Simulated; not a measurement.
# LuBi2O4Cl (P4/mmm): converging the G0W0 gap

Aim: see how the G0W0 gap of LuBi2O4Cl (P4/mmm) on r2SCAN moves with empty bands and screening cutoff, and what each rung costs.

Calculated with an electronic-structure code; G0W0 on r2SCAN, plane waves, PAW.

In doubt: one-shot GW on d or f shells is unsure, so the values of those runs are not to be relied on.

## 1. Set-up

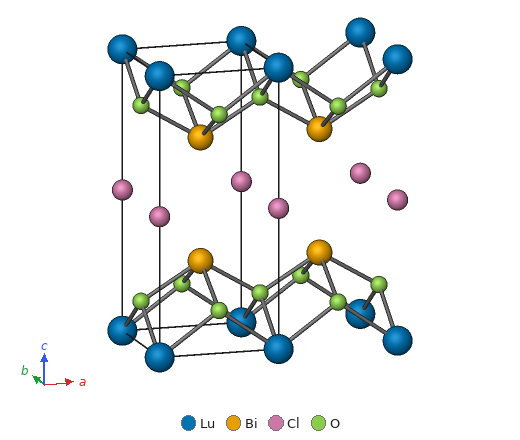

The starting structure, seen slightly off an axis (lutetium blue, bismuth orange, chlorine pink, oxygen green). 2×1×1 cells are drawn. Some periodic images of atoms are drawn too.

The cell and positions come from the Crystallography Open Database and are kept as given unless a step says otherwise. Spin-orbit coupling is left out unless a step names it.

## 2. 339 empty bands, screening to 110 eV

Now the one-shot GW correction: screening in the RPA, then the self-energy of the levels asked for. This step takes hard PAW files.

input.yaml

```yaml
crystal:
  lattice:
    - [3.8232, 0.0, 0.0]
    - [0.0, 3.8232, 0.0]
    - [0.0, 0.0, 8.856]
  atoms:
    - { symbol: Lu, position: [0.0, 0.0, 0.0] }
    - { symbol: Bi, position: [0.5, 0.5, 0.7193] }
    - { symbol: Bi, position: [0.5, 0.5, 0.2807] }
    - { symbol: Cl, position: [0.0, 0.0, 0.5] }
    - { symbol: O, position: [0.5, 0.0, 0.848] }
    - { symbol: O, position: [0.0, 0.5, 0.848] }
    - { symbol: O, position: [0.5, 0.0, 0.152] }
    - { symbol: O, position: [0.0, 0.5, 0.152] }
kpoints:
  mp_grid: { grid: [6, 6, 2] }
hamiltonian:
  xc: r2scan
  pseudopotentials: { kind: paw, source: dft }
scf:
  occupations: { method: fixed }
gw:
  n_empty_bands: 339
  ecut_chi: 110.0
  qp_bands: [v2, c2]
  qp_kpoints: band_edges
  screening: { model: contour_deformation }
```

Command:

```bash
$ dft run input.yaml --threads 4 --pin off --max-ram 138240MiB --backend cuda --events-out ev --progress --plain --runs-dir out --devices 1 --max-vram 26GiB
```

Numbers of over 12 decimals in the logs are rounded to 6 here.

Output:

```text
GPUs: using 1 of 1 available (devices: 1).
Engine: dft, x86_64-unknown-linux-gnu
Pseudopotentials: kind: paw
Pseudopotential: Lu, paw, valence charge 25, recommended cutoff 680 eV (normal), Lu.paw
Pseudopotential: Bi, paw, valence charge 23, recommended cutoff 500 eV (normal), Bi.paw
Pseudopotential: Cl, paw, valence charge 7, recommended cutoff 660 eV (normal), Cl.paw
Pseudopotential: O, paw, valence charge 6, recommended cutoff 1050 eV (meta_gga), O.paw
Functional definition: r2SCAN
  parameter k0 = 0.174
  parameter k1 = 0.065
  parameter a1 = 4.9479
  exchange = r2scan_x(k0 = k0, k1 = k1, a1 = a1)
  correlation = r2scan_c
device memory: the entry about to start is reckoned to put 6.3 GiB on a device that reports 55.8 GiB free (of which the cap on the GPU budget leaves the run 26.0 GiB)
GPU FFT provider: cuFFT
GPU libraries: cuBLAS 13.8.2, cuFFT 12.4.0, cuSOLVER 12.3.4
Crystal: 8 atoms, lattice volume = 129.447 Å³
Basis set: ecut = 1050 eV, 10035 PW (Γ), exchange–correlation on 192×192×432 points (64 copies of the dense FFT grid, shifted against one another)
Bands: 62, of which v1, the nominal top of the filled ones, is band 51 counted from 1 (50 counted from 0)
Symmetry: 16 space group operations
Space group: P4/mmm (ITA 123), of the structure as read, at distance tolerance 5.1e-5 Å
k-points: 20 of 72
Non-local potential: Lu, projectors of the file, l = 0: 3, l = 1: 3, l = 2: 2, l = 3: 3
Non-local potential: Bi, projectors of the file, l = 0: 3, l = 1: 3, l = 2: 3, l = 3: 2
Non-local potential: Cl, projectors of the file, l = 0: 2, l = 1: 2, l = 2: 2, l = 3: 1
Non-local potential: O, projectors of the file, l = 0: 2, l = 1: 2, l = 2: 1
PAW form: soft (Blöchl's): semilocal exchange-correlation on the pseudo side does not see the compensation charge
PAW frozen core: Lu, regenerated for the run's functional (the file was generated under x = pbe(κ = 0.804, μ = 0.219515), c = pbe(β = 0.066725))
PAW frozen core: Bi, regenerated for the run's functional (the file was generated under x = pbe(κ = 0.804, μ = 0.219515), c = pbe(β = 0.066725))
PAW frozen core: Cl, regenerated for the run's functional (the file was generated under x = pbe(κ = 0.804, μ = 0.219515), c = pbe(β = 0.066725))
PAW frozen core: O, regenerated for the run's functional (the file was generated under x = pbe(κ = 0.804, μ = 0.219515), c = pbe(β = 0.066725))
PAW one-centre angular grid: Lu, 974 points (default); XC on 224 Gauss nodes
PAW one-centre angular grid: Bi, 590 points (default); XC on 241 of its mesh's 495 points in the sphere
PAW one-centre angular grid: Cl, 302 points (default); XC on 160 Gauss nodes
PAW one-centre angular grid: O, 302 points (default); XC on 160 Gauss nodes
Initial density: superposition of atomic densities (chi_scale 0.1, normalization cell, long waves kept (reshape's long-wave potential 0.16 eV rms))
Initial wavefunctions: pseudopotential atomic-orbital guess
GPU buffer pool allocated for 248832 grid points (all kernels)
GPU transforms: local potential and band sums: pruned to the plane-wave sphere, on 45×45×96
Functional: x = r2scan, c = r2scan; τ floored in thin density (d = 2e-4 eV/Å³)
SCF iter   1: F=—  HF=-50298.898560 eV  |F-HF|=—  |Δ(HF+E_count)|=         —  Δρ=8.47e-2  dr2=1.97e1  dr2_τ=1.20e0  ethr=3.10e-3  ⟨swp⟩=5.0  Hψ=4478  notcnv=0  defer=161
preconditioner: auto → Resta (q_TF=auto, 2.622 Å⁻¹)  ε∞=3.8  [insulator: Δε(μ)=1.306 eV  Ē_g=17.144 eV  n_scr=38 (ndim 8)  ℏωp=28.8 eV  f_vac=0.000  ε∞_Penn≈3.8]
SCF iter   2: F=—  HF=-50294.640325 eV  |F-HF|=—  |Δ(HF+E_count)|=    4.26e0  Δρ=3.86e-2  dr2=2.26e0  dr2_τ=2.94e-1  ethr=3.10e-3  ⟨swp⟩=5.0  Hψ=2704  notcnv=0  defer=143
SCF iter   3: F=—  HF=-50294.159784 eV  |F-HF|=—  |Δ(HF+E_count)|=   4.81e-1  Δρ=2.23e-2  dr2=6.49e-1  dr2_τ=9.37e-2  ethr=2.22e-3  ⟨swp⟩=3.6  Hψ=2090  notcnv=0  defer=156
SCF iter   4: F=—  HF=-50294.042744 eV  |F-HF|=—  |Δ(HF+E_count)|=   1.17e-1  Δρ=8.18e-3  dr2=7.15e-2  dr2_τ=1.36e-2  ethr=6.36e-4  ⟨swp⟩=2.9  Hψ=2601  notcnv=0  defer=137
SCF iter   5: F=—  HF=-50294.040190 eV  |F-HF|=—  |Δ(HF+E_count)|=   2.55e-3  Δρ=2.64e-3  dr2=1.05e-2  dr2_τ=2.91e-3  ethr=7.01e-5  ⟨swp⟩=4.0  Hψ=2105  notcnv=0  defer=175
SCF iter   6: F=—  HF=-50294.040619 eV  |F-HF|=—  |Δ(HF+E_count)|=   4.29e-4  Δρ=9.13e-4  dr2=9.70e-4  dr2_τ=4.96e-4  ethr=1.02e-5  ⟨swp⟩=3.7  Hψ=1728  notcnv=0  defer=179
SCF iter   7: F=—  HF=-50294.040655 eV  |F-HF|=—  |Δ(HF+E_count)|=   3.55e-5  Δρ=4.21e-4  dr2=1.86e-4  dr2_τ=9.76e-5  ethr=9.51e-7  ⟨swp⟩=2.4  Hψ=1856  notcnv=0  defer=177
SCF iter   8: F=—  HF=-50294.040662 eV  |F-HF|=—  |Δ(HF+E_count)|=   6.85e-6  Δρ=8.46e-5  dr2=9.19e-6  dr2_τ=6.67e-7  ethr=1.83e-7  ⟨swp⟩=2.8  Hψ=1817  notcnv=0  defer=101
SCF iter   9: F=—  HF=-50294.040664 eV  |F-HF|=—  |Δ(HF+E_count)|=   2.06e-6  Δρ=1.87e-5  dr2=5.47e-7  dr2_τ=8.19e-8  ethr=9.01e-9  ⟨swp⟩=2.0  Hψ=1782  notcnv=0  defer=87
SCF iter  10: F=-50294.040664 eV  HF=-50294.040664 eV  |F-HF|=8.01e-9  |Δ(HF+E_count)|=   7.64e-8  Δρ=4.32e-6  dr2=2.86e-8  dr2_τ=8.99e-9  ethr=9.80e-11  ⟨swp⟩=17.0  Hψ=6870  notcnv=0
SCF 1 converged in 10 iterations: F = -50294.040664 eV  dr2 = 2.86e-8
  greatest PAW one-centre occupation: 1.000 electrons in one spin orbital (limit 2), on the Bi atom at site 2 (counted from 0), in its partial waves of l = 0
device memory: the entry about to start is reckoned to put 5.5 GiB (of the 6.3 GiB reckoned in all, the device holds 0.8 GiB already) on a device that reports 54.9 GiB free (of which the cap on the GPU budget leaves the run 25.2 GiB)
NSCF: frozen V_eff on 20 k-points, pencils in batches of 32, up to order 248
the band table was solved once the SCF had ended and its energy, with any forces and stress, was formed, with the checks that follow a solve (5430 applications of the Hamiltonian). They found nothing against the state; the energy, forces and stress were not computed again (output.eigenvalues in the input reference)
device memory: the entry about to start is reckoned to put 6.5 GiB on a device that reports 55.7 GiB free (of which the cap on the GPU budget leaves the run 26.0 GiB)
NSCF: frozen V_eff on 20 k-points
G₀W₀ screening: q 1/20
[... further progress lines ...]
SCF converged after 10 iterations
Free energy (F): -50294.040664 eV
Harris-Foulkes:  -50294.040664 eV  (|F-HF|=8.01e-9)
Internal energy: -50294.040664 eV  (E = F + TS)
E sigma→0 (E₀):  -50294.040664 eV
Fermi energy:    10.555948 eV
--- Per-component energies (eV) ---
  E_band       = -1695.013991
  E_kinetic    = 2864.405674
  E_local      = -23815.343175  (includes V_loc(G=0)·N_el)
  E_nonlocal   = 5378.778991
  E_hartree    = 8591.331733
  E_xc         = -2153.480925
  E_vxc        = -1544.491288  (∫ρ·V_xc dr)
  E_paw        = -29427.127595  (= ΣΔE_a)
  E_vpaw       = -1859.099900  (= ΣTr[D̂ρ^β])
  E_aug_tail   = -0.000022  (compensation charges beyond the density's cutoff)
  E_vtau       = 98.061867  (kinetic-family band-sum trace: ∫τ·v_τ [+ j·A + Jᵃ·Aᵃ] dr)
  E_ewald      = -11732.842606
  E_core_change = 0.237262  (= ΣΔE_core)
  E_smearing   = -0.000000  (= −TS)
  E_closure    = 0.000000  (closes the sum)
  Σ components = -50294.040664   (vs F -50294.040664, Δ=0.00e0)
--- Band table (eV; the first three rows and the last of 20) ---
  k-point 0: bands = [... 47 lower, 9.7663, 9.7663, 9.7776, 10.2536, 12.2803, 14.9998, 16.4985, 16.4985, ... 7 higher]
  k-point 1: bands = [... 47 lower, 9.7673, 9.7673, 9.7708, 9.8457, 12.8582, 14.3162, 16.5392, 16.5392, ... 7 higher]
  k-point 2: bands = [... 47 lower, 9.4847, 9.5847, 9.6482, 10.2971, 13.2436, 15.1033, 15.8505, 16.7125, ... 7 higher]
  k-point 19: bands = [... 47 lower, 9.5152, 9.6092, 9.7654, 10.5559, 14.5734, 14.5734, 16.1209, 16.1209, ... 7 higher]
--- G₀W₀: contour deformation, 7 samples at zero and on the imaginary axis and 2 off it, 72 q-points, 339 empty bands' worth ---
  eigenvalues of the whole cell's RPA ε∞ on this k-mesh (on a slab, of 1 + 4πα/V) = 4.5800, 4.9612, 4.9612; static W/v taken at q = 0 is 0.208396
  gw.qp_kpoints: band_edges: 20 of 20 stored k-points solved, in 2 passes; an edge of the gap read off the rows below is read off those points alone
    ik  band        ε_KS         Σx   Σc(E_QP)       V_xc       Z   E_QP_lin       E_QP  E_QP is
     0    50      9.7776   -35.2817     5.5030   -29.1083  0.7553     9.1006     9.1071  root
     0    51     10.2536   -27.7481     3.8326   -23.5788  0.7696     9.9156     9.9170  root
     0    52     12.2803    -9.6424    -3.2967   -13.2416  0.8340    12.5836    12.5829  root
     0    53     14.9998   -10.6341    -3.8121   -14.9510  0.8186    15.5075    15.5046  root
     1    50      9.7708   -35.2976     5.5044   -29.1169  0.7554     9.0878     9.0945  root
     1    51      9.8457   -28.8815     4.3023   -24.0420  0.7656     9.3044     9.3083  root
     1    52     12.8582   -10.7038    -3.3397   -14.4574  0.8284    13.2734    13.2721  root
     1    53     14.3162   -10.3986    -3.5115   -14.3437  0.8226    14.7516    14.7498  root
     2    50      9.6482   -35.8815     5.5751   -29.5549  0.7558     8.8883     8.8968  root
     2    51     10.2971   -26.5157     3.5969   -22.6381  0.7717    10.0155    10.0164  root
     2    52     13.2436   -10.8640    -3.2349   -14.5438  0.8226    13.6901    13.6885  root
     2    53     15.1033   -10.4745    -3.8218   -14.8502  0.8186    15.6607    15.6572  root
     3    50      9.7014   -35.3375     5.5239   -29.1058  0.7553     8.9862     8.9937  root
     3    51     10.0184   -26.8349     3.8383   -22.5619  0.7691     9.5813     9.5837  root
     3    52     13.7579   -11.5906    -3.3374   -15.4684  0.8177    14.3008    14.2982  root
     3    53     14.3410    -9.8679    -3.6039   -13.9286  0.8252    14.7998    14.7978  root
     4    50      9.7251   -25.3036     3.2683   -21.5168  0.7765     9.2032     9.2066  root
     4    51     10.1684   -25.3410     3.5262   -21.5774  0.7712     9.9304     9.9311  root
     4    52     14.4551    -9.9115    -3.5374   -13.9156  0.8216    14.9239    14.9218  root
     4    53     14.9607   -11.6672    -3.5859   -15.9171  0.8050    15.6296    15.6246  root
     5    50      9.5093   -29.0527     3.9455   -24.4831  0.7722     8.8800     8.8852  root
     5    51     10.2434   -24.0705     3.1310   -20.6278  0.7762     9.9306     9.9317  root
     5    52     14.9723   -10.3198    -3.7444   -14.6398  0.8181    15.5515    15.5480  root
     5    53     15.0543   -11.2589    -3.4090   -15.2668  0.8088    15.6570    15.6532  root
[...]
18    50      9.7655   -26.0475     4.0835   -21.9628  0.7564     9.7641     9.7641  root
    18    51     10.5559   -34.6412     5.6220   -28.4458  0.7587     9.9781     9.9826  root
    18    52     14.8133   -10.8128    -3.4037   -14.8580  0.8131    15.4588    15.4548  root
    18    53     14.8133   -10.8128    -3.4037   -14.8580  0.8131    15.4588    15.4548  root
    19    50      9.7654   -26.0475     4.0837   -21.9624  0.7564     9.7640     9.7640  root
    19    51     10.5559   -34.6422     5.6229   -28.4457  0.7587     9.9777     9.9822  root
    19    52     14.5734   -10.2743    -3.4104   -14.2450  0.8174    15.1367    15.1337  root
    19    53     14.5734   -10.2743    -3.4104   -14.2450  0.8174    15.1367    15.1337  root
```

Wall time 1.7 min (1 × NVIDIA H100 80GB HBM3 (shared by 3 runs) with 4 threads of AMD EPYC 7R13 (Zen 3), shared host); peak memory 3.8 GiB.

This step gave:

- bands summed: 390
- RPA ε∞ on this mesh (eigenvalues): 4.580, 4.961, 4.961
- plane waves in the screening matrix: 339
- q-points in the mesh: 72
- G0W0 gap on the mesh: 2.517 eV
- k of the valence top: 0, -0.5, -0.5
- k of the conduction bottom: 0, 0, 0
- starting gap on the mesh: 1.724 eV
- Z at the valence top: 0.7798
- Z at the conduction bottom: 0.8340
- least direct G0W0 gap on the computed points: 2.666 eV

The gap on the mesh goes from 1.72 eV to 2.52 eV, a correction of +0.79 eV, though a band edge has moved to another state.

## 3. 769 empty bands, screening to 190 eV

Another rung: the empty bands reach about as high as the screening cutoff, so the two stay in balance.

input.yaml: that of step 2 with these lines changed.

```diff
@@ -22,4 +22,4 @@
 gw:
-  n_empty_bands: 339
-  ecut_chi: 110.0
+  n_empty_bands: 769
+  ecut_chi: 190.0
   qp_bands: [v2, c2]
```

Output:

```text
GPUs: using 1 of 1 available (devices: 1).
[...]
GPU FFT provider: cuFFT
GPU libraries: cuBLAS 13.8.2, cuFFT 12.4.0, cuSOLVER 12.3.4
Crystal: 8 atoms, lattice volume = 129.447 Å³
Basis set: ecut = 1050 eV, 10035 PW (Γ), exchange–correlation on 192×192×432 points (64 copies of the dense FFT grid, shifted against one another)
Bands: 62, of which v1, the nominal top of the filled ones, is band 51 counted from 1 (50 counted from 0)
Symmetry: 16 space group operations
[...]
k-points: 20 of 72
[...]
GPU buffer pool allocated for 248832 grid points (all kernels)
[...]
SCF iter   1: F=—  HF=-50298.898560 eV  |F-HF|=—  |Δ(HF+E_count)|=         —  Δρ=8.47e-2  dr2=1.97e1  dr2_τ=1.20e0  ethr=3.10e-3  ⟨swp⟩=5.0  Hψ=4478  notcnv=0  defer=161
[...]
SCF iter  10: F=-50294.040664 eV  HF=-50294.040664 eV  |F-HF|=8.01e-9  |Δ(HF+E_count)|=   7.64e-8  Δρ=4.32e-6  dr2=2.86e-8  dr2_τ=8.99e-9  ethr=9.80e-11  ⟨swp⟩=17.0  Hψ=6870  notcnv=0
SCF 1 converged in 10 iterations: F = -50294.040664 eV  dr2 = 2.86e-8
[...]
NSCF: frozen V_eff on 20 k-points, pencils in batches of 32, up to order 248
[...]
NSCF: frozen V_eff on 20 k-points
G₀W₀ screening: q 1/20
[... further progress lines ...]
SCF converged after 10 iterations
Free energy (F): -50294.040664 eV
[...]
Internal energy: -50294.040664 eV  (E = F + TS)
E sigma→0 (E₀):  -50294.040664 eV
Fermi energy:    10.555948 eV
[...]
--- Band table (eV; the first three rows and the last of 20) ---
  k-point 0: bands = [... 47 lower, 9.7663, 9.7663, 9.7776, 10.2536, 12.2803, 14.9998, 16.4985, 16.4985, ... 7 higher]
  k-point 1: bands = [... 47 lower, 9.7673, 9.7673, 9.7708, 9.8457, 12.8582, 14.3162, 16.5392, 16.5392, ... 7 higher]
  k-point 2: bands = [... 47 lower, 9.4847, 9.5847, 9.6482, 10.2971, 13.2436, 15.1033, 15.8505, 16.7125, ... 7 higher]
  k-point 19: bands = [... 47 lower, 9.5152, 9.6092, 9.7654, 10.5559, 14.5734, 14.5734, 16.1209, 16.1209, ... 7 higher]
[...]
valence top: of the k-points left out ik 13 came nearest to being solved in a further pass, in band 51 (counted from 1, as in the quasiparticle table): it holds the edge there only if its correction is more favourable than any solved in that band by at least 0.498 eV; those differ by 0.385 eV
    conduction bottom: of the k-points left out ik 12 came nearest to being solved in a further pass, in band 52 (counted from 1, as in the quasiparticle table): it holds the edge there only if its correction is more favourable than any solved in that band by at least 2.204 eV; those differ by 0.298 eV
[...]
0    50      9.7776   -35.2817     5.3837   -29.1083  0.7511     8.9786     8.9879  root
     0    51     10.2536   -27.7481     3.5983   -23.5788  0.7656     9.6785     9.6827  root
     0    52     12.2803    -9.6424    -3.4325   -13.2416  0.8330    12.4473    12.4470  root
     0    53     14.9998   -10.6341    -3.9858   -14.9510  0.8176    15.3322    15.3310  root
     1    50      9.7708   -35.2976     5.3866   -29.1169  0.7512     8.9674     8.9768  root
     1    51      9.8457   -28.8815     4.1256   -24.0420  0.7620     9.1245     9.1316  root
     1    52     12.8582   -10.7038    -3.5037   -14.4574  0.8270    13.1085    13.1080  root
     1    53     14.3162   -10.3986    -3.6752   -14.3437  0.8216    14.5868    14.5861  root
[...]
19    50      9.7654   -26.0475     3.7732   -21.9624  0.7513     9.4522     9.4535  root
    19    51     10.5559   -34.6422     5.4501   -28.4457  0.7554     9.8016     9.8093  root
    19    52     14.5734   -10.2743    -3.5703   -14.2450  0.8159    14.9752    14.9738  root
    19    53     14.5734   -10.2743    -3.5703   -14.2450  0.8159    14.9752    14.9738  root
```

It took 3.4 min on 1 × NVIDIA H100 80GB HBM3 (shared by 3 runs) with 4 threads; peak memory 7.1 GiB; 6.5 min of CPU time.

Numbers from this step:

```
bands summed                                 : 820
RPA ε∞ on this mesh (eigenvalues)            : 4.553, 4.922, 4.922
plane waves in the screening matrix          : 767
q-points in the mesh                         : 72
G0W0 gap on the mesh                         : 2.637 eV
k of the valence top                         : -0.5, -0.5, 0
k of the conduction bottom                   : 0, 0, 0
starting gap on the mesh                     : 1.724 eV
Z at the valence top                         : 0.7554
Z at the conduction bottom                   : 0.8330
least direct G0W0 gap on the computed points : 2.764 eV
```

Against the run with 6×6×2 mesh, 339 empty bands, screening to 110 eV, hard PAW files, the gap moves by +0.12 eV.

## 4. 1304 empty bands, screening to 270 eV

input.yaml: that of step 3 with these lines changed.

```diff
@@ -22,4 +22,4 @@
 gw:
-  n_empty_bands: 769
-  ecut_chi: 190.0
+  n_empty_bands: 1304
+  ecut_chi: 270.0
   qp_bands: [v2, c2]
```

Output:

```text
GPUs: using 1 of 1 available (devices: 1).
[...]
GPU FFT provider: cuFFT
GPU libraries: cuBLAS 13.8.2, cuFFT 12.4.0, cuSOLVER 12.3.4
Crystal: 8 atoms, lattice volume = 129.447 Å³
Basis set: ecut = 1050 eV, 10035 PW (Γ), exchange–correlation on 192×192×432 points (64 copies of the dense FFT grid, shifted against one another)
Bands: 62, of which v1, the nominal top of the filled ones, is band 51 counted from 1 (50 counted from 0)
[...]
1    53     14.3162   -10.3986    -3.7450   -14.3437  0.8213    14.5167    14.5163  root
[...]
19    50      9.7654   -26.0475     3.6011   -21.9624  0.7490     9.2782     9.2814  root
    19    51     10.5559   -34.6422     5.3162   -28.4457  0.7541     9.6645     9.6755  root
    19    52     14.5734   -10.2743    -3.6470   -14.2450  0.8153    14.8981    14.8972  root
    19    53     14.5734   -10.2743    -3.6470   -14.2450  0.8153    14.8981    14.8972  root
[key lines of the parts left out:]
SCF converged after 10 iterations
Free energy (F): -50294.040664 eV
Fermi energy:    10.555948 eV
```

It took 4.3 min on 1 × NVIDIA H100 80GB HBM3 (shared by 3 runs) with 4 threads; peak memory 13 GiB.

Numbers from this step:

```yaml
bands_summed: 1355
rpa_eps_infinity_on_this_mesh_eigenvalues: 4.548, 4.911, 4.911
plane_waves_in_the_screening_matrix: 1303
g0w0_gap_on_the_mesh: 2.711 eV
k_of_the_valence_top: -0.5, -0.5, 0
k_of_the_conduction_bottom: 0, 0, 0
starting_gap_on_the_mesh: 1.724 eV
least_direct_g0w0_gap_on_the_computed_points: 2.841 eV
```

Against the run with 6×6×2 mesh, 769 empty bands, screening to 190 eV, hard PAW files, the gap moves by +0.07 eV.

(Continued in part 2 of 2.)

[Paths, hosts, dates, memory and timing lines, banners, echoed tables and standing remarks are left out of the program output.]

[Logs are printed without paths, hosts, clocks, repeated set-up lines and the standing remarks that a program may print on its own settings, such as how far it seeks lower states.]

[Runs of the session that timed out or met a known fault of the program may be left out.]

[Cells called generated may have been cut or substituted from an entry of the Crystallography Open Database or the Materials Project.]

[Hosts, paths, dates, database ids (printed as entryN), source tags and the programs' standing remarks are cut or masked in the printed files.]
